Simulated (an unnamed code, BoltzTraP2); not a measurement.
# Rb2Te: band edges, effective masses and transport

Wanted: the gap, valleys, effective masses and constant-relaxation-time transport of Rb2Te.

Calculated with the unnamed code; DFT LDA, scalar-relativistic, plane waves, PAW.

## 1. Starting point

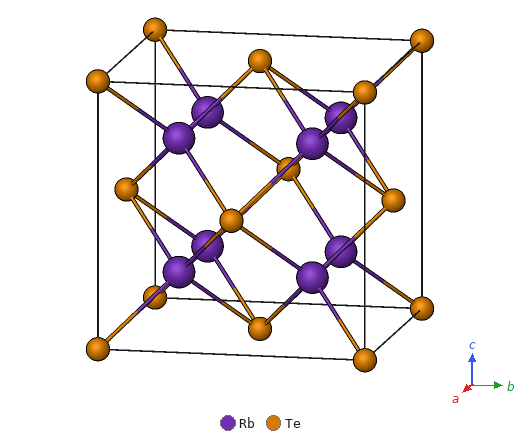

Start, viewed slightly off an axis; rubidium purple, tellurium orange. This picture shows the conventional cell, with its axes. Some periodic images of atoms are drawn too.

## 2. A first look on a coarse mesh

A coarse mesh with broad smearing shows cheaply whether there is a gap and how far the cell is from rest. The later settings follow from it.

The input, input.yaml:

```yaml
crystal:
  lattice:
    - [0.0, 4.281104, 4.281104]
    - [4.281104, 0.0, 4.281104]
    - [4.281104, 4.281104, 0.0]
  atoms:
    - { symbol: Rb, position: [0.25, 0.25, 0.25] }
    - { symbol: Rb, position: [0.75, 0.75, 0.75] }
    - { symbol: Te, position: [0.0, 0.0, 0.0] }
kpoints:
  mp_grid: { grid: [4, 4, 4] }
hamiltonian:
  xc: lda
scf:
  occupations: { method: gaussian, width: 0.1 }
output:
  forces: true
  stress: true
  eigenvalues: true
```

Run with:

```console
$ dft run input.yaml --threads 2 --pin off --max-ram 5120MiB --backend cpu --events-out ev --progress --plain --runs-dir out
```

Numbers of over 12 decimals in the logs are rounded to 6 here.

Output:

```text
Engine: dft, aarch64-unknown-linux-gnu
Pseudopotentials: kind: paw
Pseudopotential: Rb, paw, valence charge 9, recommended cutoff 420 eV (normal), Rb.paw
Pseudopotential: Te, paw, valence charge 16, recommended cutoff 420 eV (normal), Te.paw
Functional definition: SPW92
  exchange = slater_x
  correlation = pw_c
Crystal: 3 atoms, lattice volume = 156.927 Å³
Basis set: ecut = 420 eV, 3119 PW (Γ)
Bands: 21, of which v1, the nominal top of the filled ones, is band 17 counted from 1 (16 counted from 0)
Symmetry: 48 space group operations
Space group: Fm-3m (ITA 225), of the structure as read, at distance tolerance 5.4e-5 Å
k-points: 8 of 64
Non-local potential: Rb, projectors of the file, l = 0: 3, l = 1: 2, l = 2: 2
Non-local potential: Te, projectors of the file, l = 0: 2, l = 1: 2, l = 2: 2, l = 3: 2
PAW form: soft (Blöchl's): semilocal exchange-correlation on the pseudo side does not see the compensation charge
PAW frozen core: Rb, regenerated for the run's functional, and the local potential with it (the file was generated under x = pbe(κ = 0.804, μ = 0.219515), c = pbe(β = 0.066725))
PAW frozen core: Te, regenerated for the run's functional, and the local potential with it (the file was generated under x = pbe(κ = 0.804, μ = 0.219515), c = pbe(β = 0.066725))
PAW one-centre angular grid: Rb, 110 points (default); XC on 64 Gauss nodes
PAW one-centre angular grid: Te, 590 points (default); XC on 64 Gauss nodes
Initial density: superposition of atomic densities (neutral atoms: chi_scale 0, normalization atom), corrected by the library's trained network
Initial wavefunctions: pseudopotential atomic-orbital guess
Functional: x = slater, c = lda
SCF iter   1: F=—  HF=-13171.700233 eV  |F-HF|=—  |Δ(HF+E_count)|=         —  Δρ=3.67e-3  dr2=1.23e-2  ethr=1.77e-3  ⟨swp⟩=8.4  Hψ=864  notcnv=0
preconditioner: auto → Resta (q_TF=auto, 2.114 Å⁻¹)  ε∞=2.3  [insulator: Δε(μ)=1.619 eV  Ē_g=11.415 eV  σ=0.100 eV  W_gap=1.00  n_scr=26 (ndim 8)  ℏωp=13.3 eV  f_vac=0.189  D(μ)=0.00/eV (n_scr^D=0)  ε∞_Penn≈2.3]
SCF iter   2: F=—  HF=-13171.698266 eV  |F-HF|=—  |Δ(HF+E_count)|=   1.97e-3  Δρ=1.89e-3  dr2=3.08e-3  ethr=3.61e-5  ⟨swp⟩=3.0  Hψ=367  notcnv=0
SCF iter   3: F=—  HF=-13171.698000 eV  |F-HF|=—  |Δ(HF+E_count)|=   2.66e-4  Δρ=3.29e-4  dr2=3.14e-4  ethr=9.07e-6  ⟨swp⟩=1.0  Hψ=168  notcnv=0
SCF iter   4: F=—  HF=-13171.697969 eV  |F-HF|=—  |Δ(HF+E_count)|=   3.03e-5  Δρ=7.11e-5  dr2=1.43e-5  ethr=9.22e-7  ⟨swp⟩=2.0  Hψ=191  notcnv=0
SCF iter   5: F=—  HF=-13171.698030 eV  |F-HF|=—  |Δ(HF+E_count)|=   6.10e-5  Δρ=1.55e-5  dr2=8.42e-7  ethr=4.22e-8  ⟨swp⟩=3.0  Hψ=264  notcnv=0
SCF iter   6: F=-13171.698031 eV  HF=-13171.698031 eV  |F-HF|=7.07e-9  |Δ(HF+E_count)|=   9.26e-7  Δρ=5.06e-6  dr2=5.50e-8  ethr=2.94e-10  ⟨swp⟩=8.4  Hψ=961  notcnv=0
SCF 1 converged in 6 iterations: F = -13171.698031 eV  dr2 = 5.50e-8
  greatest PAW one-centre occupation: 0.999 electrons in one spin orbital (limit 2), on the Te atom at site 2 (counted from 0), in its partial waves of l = 2
SCF converged after 6 iterations
Free energy (F): -13171.698031 eV
Harris-Foulkes:  -13171.698031 eV  (|F-HF|=7.07e-9)
Internal energy: -13171.698031 eV  (E = F + TS)
E sigma→0 (E₀):  -13171.698031 eV
Fermi energy:    3.323823 eV
--- Per-component energies (eV) ---
  E_band       = -507.600826
  E_kinetic    = 567.194067
  E_local      = -3120.839908  (includes V_loc(G=0)·N_el)
  E_nonlocal   = 50.553080
  E_hartree    = 1418.177575
  E_xc         = -381.678919
  E_vxc        = -377.292408  (∫ρ·V_xc dr)
  E_paw        = -9557.930297  (= ΣΔE_a)
  E_vpaw       = -463.583501  (= ΣTr[D̂ρ^β])
  E_aug_tail   = -0.000225  (compensation charges beyond the density's cutoff)
  E_ewald      = -2148.394585
  E_core_change = 1.221180  (= ΣΔE_core)
  E_smearing   = -0.000000  (= −TS)
  E_closure    = 0.000000  (closes the sum)
  Σ components = -13171.698031   (vs F -13171.698031, Δ=0.00e0)
--- Forces (eV/Å), atoms counted from 1 ---
  atom   1  Rb    -0.00000000     0.00000000    -0.00000000
  atom   2  Rb    -0.00000000     0.00000000     0.00000000
  atom   3  Te    -0.00000000     0.00000000     0.00000000
  max |Σ_I F_I| component: 8.33e-17 eV/Å
--- Stress (GPa, compression-positive) ---
       -1.257351      -0.000000      -0.000000
       -0.000000      -1.257351       0.000000
       -0.000000       0.000000      -1.257351
  P = ⅓ Tr σ = -1.2574 GPa (-12.574 kbar)
--- Band table (eV; the first three rows and the last of 8) ---
  k-point 0: bands = [... 13 lower, -6.1506, 2.2902, 2.2902, 2.2902, 4.1416, 6.7446, 6.7446, 8.6939]
  k-point 1: bands = [... 13 lower, -6.0465, 1.9950, 2.3524, 2.3524, 5.1089, 6.8428, 6.8428, 7.6170]
  k-point 2: bands = [... 13 lower, -5.9537, 1.8745, 2.4159, 2.4159, 6.0358, 6.4333, 7.0461, 7.0461]
  k-point 7: bands = [... 13 lower, -5.9103, 2.0730, 2.0730, 2.4841, 5.5040, 6.8755, 6.8755, 7.7542]
```

Elapsed: 0.99 s, on 2 threads of Arm Neoverse V1, shared host; peak memory 0.34 GiB; 1.8 s of CPU time.

This step gave:

```yaml
free_energy: -13171.6980 eV
pressure: -1.257 GPa
energy_per_atom: -4390.5660 eV
volume_per_atom: 52.31 Å³
vbm_k: 0, -0.5, -0.5
cbm_k: 0, 0, 0
gap_on_the_ground_state_mesh: 1.647 eV
direct_gap_on_the_ground_state_mesh: 1.851 eV
```

The cell starts stretched (-1.3 GPa), and the mesh shows a gap of 1.65 eV.

## 3. Relaxation

Gaps and masses hang on the geometry, which is therefore relaxed at this level first.

input.yaml, the sections that differ from step 2:

```yaml
kpoints:
  mp_grid: { grid: [6, 6, 6] }
scf:
  occupations: { method: gaussian, width: 0.02 }
relax:
  adjacent_minimum: "off"
  f_tol: 0.005
  max_steps: 80
  cell: { stress_tol: 0.05 }
# crystal, hamiltonian, output: as in step 2
```

Output:

```text
[...]
Crystal: 3 atoms, lattice volume = 156.927 Å³
Basis set: ecut = 420 eV, 3119 PW (Γ)
Bands: 21, of which v1, the nominal top of the filled ones, is band 17 counted from 1 (16 counted from 0)
Symmetry: 48 space group operations
[...]
k-points: 16 of 216
[...]
SCF iter   1: F=—  HF=-13171.700896 eV  |F-HF|=—  |Δ(HF+E_count)|=         —  Δρ=3.67e-3  dr2=1.24e-2  ethr=1.77e-3  ⟨swp⟩=9.2  Hψ=1824  notcnv=0
[...]
SCF iter   6: F=-13171.698609 eV  HF=-13171.698609 eV  |F-HF|=2.81e-9  |Δ(HF+E_count)|=   9.26e-7  Δρ=5.47e-6  dr2=5.89e-8  ethr=2.94e-10  ⟨swp⟩=8.3  Hψ=1898  notcnv=0
SCF 1 converged in 6 iterations: F = -13171.698609 eV  dr2 = 5.89e-8
[...]
relax step   1: F+E_penalty+E_count = -13171.69860921 eV  Δ(F+E_penalty+E_count) = +0.000e0 eV  max|allowed force component| = 2.776e-17 eV/Å  Δτ_max = 0.0000 Å  P = -1.257 GPa  Ω = 156.927 Å³  (6 SCF iters, dr2 threshold 1.00e-7 eV, accepted)
Crystal: 3 atoms, lattice volume = 150.394 Å³
Basis set: ecut = 420 eV, 2891 PW (Γ)
[...]
iter 1 solved again at ethr=4.78e-6 eV; its pass at ethr=3.10e-3 eV (dr2=1.63e-3 eV) is discarded
[...]
SCF iter   5: F=-13171.741866 eV  HF=-13171.741866 eV  |F-HF|=2.71e-7  |Δ(HF+E_count)|=   2.07e-6  Δρ=8.05e-6  dr2=1.53e-7  ethr=8.82e-10  ⟨swp⟩=8.4  Hψ=1872  notcnv=0
SCF 2 converged in 5 iterations: F = -13171.741866 eV  dr2 = 1.53e-7
relax step   2: F+E_penalty+E_count = -13171.74186592 eV  Δ(F+E_penalty+E_count) = -4.326e-2 eV  max|allowed force component| = 1.419e-16 eV/Å  Δτ_max = 0.0000 Å  P = -0.830 GPa  Ω = 150.394 Å³  energy of the carried Pulay correction = +3.244e-4 eV  (5 SCF iters, dr2 threshold 3.00e-7 eV, accepted)
Crystal: 3 atoms, lattice volume = 139.156 Å³
Basis set: ecut = 420 eV, 2733 PW (Γ)
[...]
SCF iter   6: F=-13171.766566 eV  HF=-13171.766566 eV  |F-HF|=1.76e-9  |Δ(HF+E_count)|=   2.51e-7  Δρ=9.36e-7  dr2=2.00e-9  ethr=8.82e-10  ⟨swp⟩=7.0  Hψ=1589  notcnv=0
SCF 3 converged in 6 iterations: F = -13171.766566 eV  dr2 = 2.00e-9
relax step   3: F+E_penalty+E_count = -13171.76656572 eV  Δ(F+E_penalty+E_count) = -2.470e-2 eV  max|allowed force component| = 1.634e-16 eV/Å  Δτ_max = 0.0000 Å  P = +0.221 GPa  Ω = 139.156 Å³  energy of the carried Pulay correction = +9.412e-4 eV  (6 SCF iters, dr2 threshold 3.00e-7 eV, accepted)
[...]
relax step   4: F+E_penalty+E_count = -13171.76776614 eV  Δ(F+E_penalty+E_count) = -1.200e-3 eV  max|allowed force component| = 1.403e-16 eV/Å  Δτ_max = 0.0000 Å  P = -0.025 GPa  Ω = 141.374 Å³  energy of the carried Pulay correction = +8.130e-4 eV  (5 SCF iters, dr2 threshold 1.22e-7 eV, accepted)
[...]
SCF iter   6: F=-13171.767080 eV  HF=-13171.767080 eV  |F-HF|=3.64e-12  |Δ(HF+E_count)|=  1.96e-10  Δρ=2.93e-8  dr2=1.59e-12  ethr=1.00e-12  ⟨swp⟩=7.1  Hψ=1653  notcnv=0
SCF 5 converged in 6 iterations: F = -13171.767080 eV  dr2 = 1.59e-12
relax step   5: F+E_penalty+E_count = -13171.76708010 eV  Δ(F+E_penalty+E_count) = +6.860e-4 eV  max|allowed force component| = 1.665e-16 eV/Å  Δτ_max = 0.0000 Å  P = -0.029 GPa  Ω = 141.374 Å³  stress off target by 2.85e-2 GPa  SCF on the basis re-selected at this cell (its energy is not comparable with the rows above)  (6 SCF iters)
basis re-selected at this cell: Δ(F+E_penalty+E_count) = +6.860e-4 eV, ΔP = -0.003 GPa vs the last step (what re-selecting the basis moved, of the pressure what is left beyond the Pulay correction that the steps carried, after the strain that the cell walked since its last selection, with what the two solves' SCF thresholds leave and, on support functions, any second-order correction that the steps lacked; it is no measure of the basis error at this ecutwfc). The dense FFT grid was sized anew with the basis: this SCF ran on 40×40×40 points, the steps before it on 45×45×45, so part of this shift can come from that change (see relax.cell in the input reference). [rest of the remark cut]
SCF converged after 6 iterations
Free energy (F): -13171.767080 eV
[...]
Internal energy: -13171.767080 eV  (E = F + TS)
E sigma→0 (E₀):  -13171.767080 eV
Fermi energy:    4.118030 eV
[...]
--- Stress (GPa, compression-positive) ---
       -0.028521       0.000000      -0.000000
        0.000000      -0.028521       0.000000
       -0.000000       0.000000      -0.028521
  P = ⅓ Tr σ = -0.0285 GPa (-0.285 kbar)
--- Band table (eV; the first three rows and the last of 16) ---
  k-point 0: bands = [... 13 lower, -5.5305, 2.8996, 2.8996, 2.8996, 5.0199, 7.4318, 7.4318, 9.7032]
  k-point 1: bands = [... 13 lower, -5.4382, 2.7215, 2.9444, 2.9444, 5.5759, 7.4938, 7.4938, 9.0220]
  k-point 2: bands = [... 13 lower, -5.2803, 2.5519, 3.0366, 3.0366, 6.5128, 7.6895, 7.6895, 8.0387]
  k-point 15: bands = [... 13 lower, -5.1558, 2.4980, 2.9610, 3.2085, 6.1379, 7.4266, 8.1802, 8.8075]
--- Relaxed structure (4 steps of the walk, 4 accepted, 1 SCFs on fresh bases) ---
  F+E_penalty+E_count = -13171.76708010 eV   max|allowed force component| = 1.665e-16 eV/Å   (the final SCF, on the basis selected at the relaxed cell)
  cell:  # Å, volume = 141.3743 Å³
    - [0, 4.134727, 4.134727]
    - [4.134727, 0, 4.134727]
    - [4.134727, 4.134727, 0]
  atoms:
    - { symbol: Rb, position: [0.25, 0.25, 0.25] }
    - { symbol: Rb, position: [0.75, 0.75, 0.75] }
    - { symbol: Te, position: [0, 0, 0] }
```

The job ended after 8.7 s (2 threads; peak memory 0.4 GiB; 17 s of CPU time).

The steps of the relaxation:

| step | energy less that of the first step (eV) | largest force component (eV/Å) | pressure (GPa) | volume (Å³) |
| --- | --- | --- | --- | --- |
| 1 | 0.0000 | 0.0000 | -1.26 | 156.93 |
| 2 | -0.0433 | 0.0000 | -0.83 | 150.39 |
| 3 | -0.0680 | 0.0000 | 0.22 | 139.16 |
| 4 | -0.0692 | 0.0000 | -0.03 | 141.37 |
| 5* | -0.0685 | 0.0000 | -0.03 | 141.37 |

Relaxation steps marked * repeat the geometry before them on a plane-wave basis chosen anew for their cell, so energy and pressure can jump there.

Forces are held to the 48 operations that the run works with; a distortion that breaks them can't arise in this run.

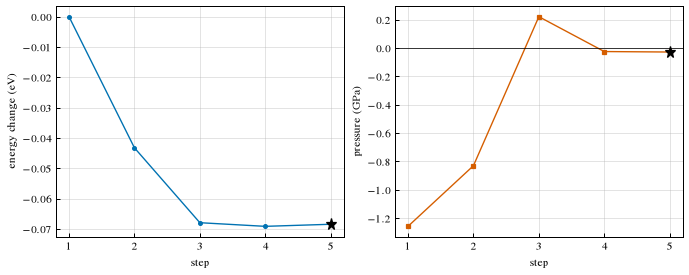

Energy and pressure along the relaxation. Stars mark steps on a basis chosen anew.

| conventional cell, symmetrised | before | after | change |
| --- | --- | --- | --- |
| a (Å) | 8.562 | 8.269 | -3.4 % |
| b (Å) | 8.562 | 8.269 | -3.4 % |
| c (Å) | 8.562 | 8.269 | -3.4 % |
| volume (Å³/atom) | 52.31 | 47.12 | -9.9 % |

Final coordinates:

```cif
data_structure
_symmetry_space_group_name_H-M 'P 1'
_symmetry_Int_Tables_number 1
_cell_length_a 5.8474
_cell_length_b 5.8474
_cell_length_c 5.8474
_cell_angle_alpha 60.000
_cell_angle_beta 60.000
_cell_angle_gamma 60.000
_cell_volume 141.37
loop_
_atom_site_label
_atom_site_type_symbol
_atom_site_fract_x
_atom_site_fract_y
_atom_site_fract_z
_atom_site_occupancy
Rb1 Rb 0.25000 0.25000 0.25000 1
Rb2 Rb 0.75000 0.75000 0.75000 1
Te3 Te 0.00000 0.00000 0.00000 1
```

This step gave:

```yaml
free_energy: -13171.7671 eV
pressure: -0.02852 GPa
energy_per_atom: -4390.5890 eV
volume_per_atom: 47.12 Å³
gap_on_the_ground_state_mesh: 1.804 eV
direct_gap_on_the_ground_state_mesh: 2.120 eV
```

The relaxation ends with a pressure of -0.03 GPa.

## 4. Relaxation

This relaxation starts from the cell in which the run before ended, with a plane-wave basis chosen for that cell.

input.yaml, the sections that differ from step 3:

```yaml
crystal:
  lattice:
    - [0.0, 4.1347272995, 4.1347272995]
    - [4.1347272995, 0.0, 4.1347272995]
    - [4.1347272995, 4.1347272995, 0.0]
  atoms:
    - { symbol: Rb, position: [0.25, 0.25, 0.25] }
    - { symbol: Rb, position: [0.75, 0.75, 0.75] }
    - { symbol: Te, position: [0.0, 0.0, 0.0] }
output:
  forces: true
  stress: true
  eigenvalues: true
  write_density: true
  write_potential: true
  elf: true
  volumetric_format: npy
# kpoints, hamiltonian, scf, relax: as in step 3
```

Output:

```text
[...]
Crystal: 3 atoms, lattice volume = 141.374 Å³
Basis set: ecut = 420 eV, 2733 PW (Γ)
Bands: 21, of which v1, the nominal top of the filled ones, is band 17 counted from 1 (16 counted from 0)
Symmetry: 48 space group operations
[...]
k-points: 16 of 216
[...]
--- Relaxed structure (1 steps of the walk, 1 accepted, 1 SCFs on fresh bases) ---
[...]
cell:  # Å, volume = 141.3743 Å³
    - [0.0, 4.1347272995, 4.1347272995]
    - [4.1347272995, 0.0, 4.1347272995]
    - [4.1347272995, 4.1347272995, 0.0]
  atoms:
    - { symbol: Rb, position: [0.250000, 0.250000, 0.250000] }
    - { symbol: Rb, position: [0.75, 0.75, 0.75] }
    - { symbol: Te, position: [0.0, 0.0, 0.0] }
[key lines of the parts left out:]
SCF converged after 5 iterations
Free energy (F): -13171.767080 eV
Fermi energy:    4.118031 eV
P = ⅓ Tr σ = -0.0285 GPa (-0.285 kbar)
```

The job ended after 3.7 s (2 threads; peak memory 0.38 GiB; 7.1 s of CPU time).

Little changed from the start: no atom moved by 0.005 Å and no cell edge by 0.1 %.

## 5. Tighter thresholds

The runs that follow take small differences, which need a base closer to rest than an ordinary relaxation gives.

input.yaml, the sections that differ from step 4:

```yaml
scf:
  occupations: { method: fixed }
output:
  forces: true
  stress: true
  eigenvalues: true
relax:
  adjacent_minimum: "off"
  f_tol: 0.001
  max_steps: 60
  cell: { stress_tol: 0.01 }
# crystal, kpoints, hamiltonian: as in step 4
```

Output:

```text
[...]
Crystal: 3 atoms, lattice volume = 141.374 Å³
Basis set: ecut = 420 eV, 2733 PW (Γ)
Bands: 21, of which v1, the nominal top of the filled ones, is band 17 counted from 1 (16 counted from 0)
Symmetry: 48 space group operations
[...]
k-points: 16 of 216
[...]
k-point 15: bands = [... 13 lower, -5.1408, 2.5101, 2.9744, 3.2227, 6.1509, 7.4431, 8.1974, 8.8243]
--- Relaxed structure (3 steps of the walk, 3 accepted, 1 SCFs on fresh bases) ---
[...]
cell:  # Å, volume = 141.1064 Å³
    - [0, 4.132113, 4.132113]
    - [4.132113, 0, 4.132113]
    - [4.132113, 4.132113, 0]
  atoms:
    - { symbol: Rb, position: [0.250000, 0.250000, 0.250000] }
    - { symbol: Rb, position: [0.75, 0.75, 0.75] }
    - { symbol: Te, position: [0, 0, 0] }
[key lines of the parts left out:]
SCF converged after 5 iterations
Free energy (F): -13171.767103 eV
Fermi energy:    3.229941 eV
P = ⅓ Tr σ = -0.0001 GPa (-0.001 kbar)
```

Wall time 6.1 s (2 threads); peak memory 0.38 GiB.

Little changed from the start: no atom moved by 0.005 Å and no cell edge by 0.1 %.

Numbers from this step:

```
pressure                            : -6.05e-5 GPa
volume per atom                     : 47.04 Å³
gap on the ground-state mesh        : 1.807 eV
direct gap on the ground-state mesh : 2.125 eV
```

## 6. Bands over the whole zone

Transport needs the bands over the whole zone. They are solved at fixed density on 12×12×12 points, with empty bands.

The input, input.yaml:

```yaml
crystal:
  lattice:
    - [0.0, 4.1321133754, 4.1321133754]
    - [4.1321133754, 0.0, 4.1321133754]
    - [4.1321133754, 4.1321133754, 0.0]
  atoms:
    - { symbol: Rb, position: [0.25, 0.25, 0.25] }
    - { symbol: Rb, position: [0.75, 0.75, 0.75] }
    - { symbol: Te, position: [0.0, 0.0, 0.0] }
kpoints:
  mp_grid: { grid: [6, 6, 6] }
  band_path:
    path:
      - [[0.0, 0.0, 0.0], [0.5, 0.0, 0.5], [0.625, 0.25, 0.625]]
      - [[0.375, 0.375, 0.75], [0.0, 0.0, 0.0], [0.5, 0.5, 0.5], [0.5, 0.25, 0.75], [0.5, 0.0, 0.5]]
    npoints: 8
hamiltonian:
  xc: lda
scf:
  occupations: { method: gaussian, width: 0.01 }
  n_extra_bands: 9
output:
  eigenvalues: true
  boltztrap: { nscf_kmesh: [12, 12, 12] }
checkpoint:
  read: start.run
  write: ck
  compress: false
  write_wavefunctions: false
  write_every: 100000
```

Output:

```text
[...]
Crystal: 3 atoms, lattice volume = 141.106 Å³
Basis set: ecut = 420 eV, 2733 PW (Γ)
Bands: 26, of which v1, the nominal top of the filled ones, is band 17 counted from 1 (16 counted from 0)
Symmetry: 48 space group operations
[...]
k-points: 16 of 216
[...]
SCF iter   2: F=-13171.767103 eV  HF=-13171.767103 eV  |F-HF|=7.28e-12  |Δ(HF+E_count)|=   1.09e-6  Δρ=7.05e-8  dr2=3.69e-12  ethr=1.00e-12  ⟨swp⟩=6.2  Hψ=1780  notcnv=0
SCF 1 converged in 2 iterations: F = -13171.767103 eV  dr2 = 3.69e-12
[...]
NSCF: frozen V_eff on 50 k-points
[...]
SCF converged after 2 iterations
Free energy (F): -13171.767103 eV
[...]
Internal energy: -13171.767103 eV  (E = F + TS)
E sigma→0 (E₀):  -13171.767103 eV
Fermi energy:    4.133438 eV
[...]
--- Band table (eV; the first three rows and the last of 16) ---
  k-point 0: bands = [... 13 lower, -5.5185, 2.9114, 2.9114, 2.9114, 5.0368, 7.4449, 7.4449, 9.7225, ... 5 higher]
  k-point 1: bands = [... 13 lower, -5.4253, 2.7334, 2.9564, 2.9564, 5.5937, 7.5073, 7.5073, 9.0397, ... 5 higher]
  k-point 2: bands = [... 13 lower, -5.2661, 2.5643, 3.0493, 3.0493, 6.5316, 7.7040, 7.7040, 8.0565, ... 5 higher]
  k-point 15: bands = [... 13 lower, -5.1408, 2.5101, 2.9744, 3.2227, 6.1509, 7.4431, 8.1974, 8.8243, ... 5 higher]
```

The job ended after 8.1 s (2 threads; peak memory 0.38 GiB; 16 s of CPU time).

Electronic bands along the path, in eV, zero at the Fermi level of the run; v1 is the highest filled band, c1 the lowest empty one:

| point | v3 | v2 | v1 | c1 | c2 | c3 | c4 |
| --- | --- | --- | --- | --- | --- | --- | --- |
| Γ | -1.22 | -1.22 | -1.22 | 0.90 | 3.31 | 3.31 | 5.59 |
| X | -1.84 | -0.90 | -0.90 | 1.90 | 2.98 | 4.33 | 4.97 |
| U | -1.60 | -1.15 | -0.94 | 2.08 | 3.29 | 4.38 | 4.50 |
| jump to K | -1.60 | -1.15 | -0.94 | 2.08 | 3.29 | 4.38 | 4.50 |
| Γ | -1.22 | -1.22 | -1.22 | 0.90 | 3.31 | 3.31 | 5.59 |
| L | -1.60 | -1.04 | -1.04 | 2.96 | 3.13 | 3.73 | 3.73 |
| W | -1.40 | -1.40 | -0.91 | 2.06 | 3.66 | 3.66 | 4.52 |
| X | -1.84 | -0.90 | -0.90 | 1.90 | 2.98 | 4.33 | 4.97 |

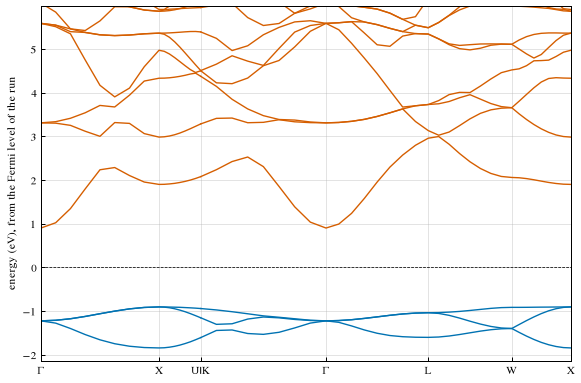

Electronic bands along the path; lines of filled and empty bands in two colours.

The path shows an indirect gap of 1.81 eV (valence top at X, conduction bottom at Γ). The least direct gap is 2.12 eV.

(Continued in part 2 of 2.)

[Launcher and loader lines and one remark on files are left out of these logs.]

[Logs are printed without paths, hosts, clocks, repeated set-up lines and the standing remarks that a program may print on its own settings, such as how far it seeks lower states.]

[Hosts, paths, dates, database ids (printed as entryN), source tags and the programs' standing remarks are cut or masked in the printed files.]
